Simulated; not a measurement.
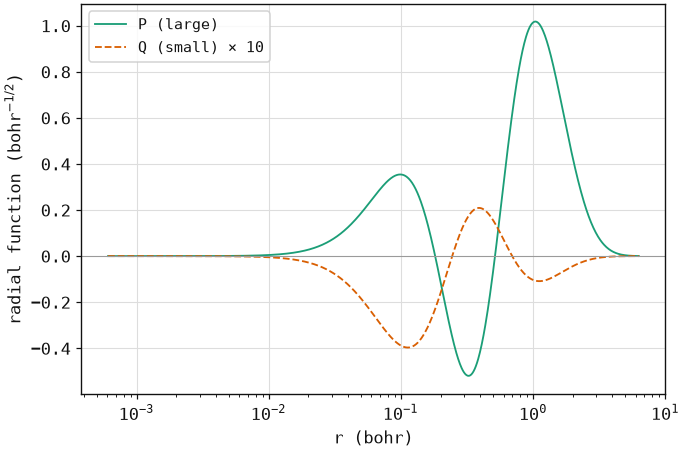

Bi³⁺ (Z = 83, 80 electrons) in the configuration [Xe] 4f14 5d10 6s2. The calculation used the in-house radial solver at this level: Dirac Kohn-Sham, PBE, spin-unpolarised, spherical densities, point nucleus.

The plot shows the large and small radial components of one occupied spinor.

**Which spinor (n, l, j) is it?**

It is 5d5/2. The spinor has κ = −3: the large component has l = 2 and 2 radial nodes (r = 0.182 and 0.517 bohr), the small one has l = 3. The small component carries 0.035 % of the norm; ⟨r⟩ = 1.24 bohr and the eigenvalue is −53.6 eV. The nodes of P give n − l − 1 and its extent picks the shell; Q has as many nodes as P for κ < 0 and one more for κ > 0.

Run time: the run behind this took 0.19 s of wall time on one thread (processor not recorded).
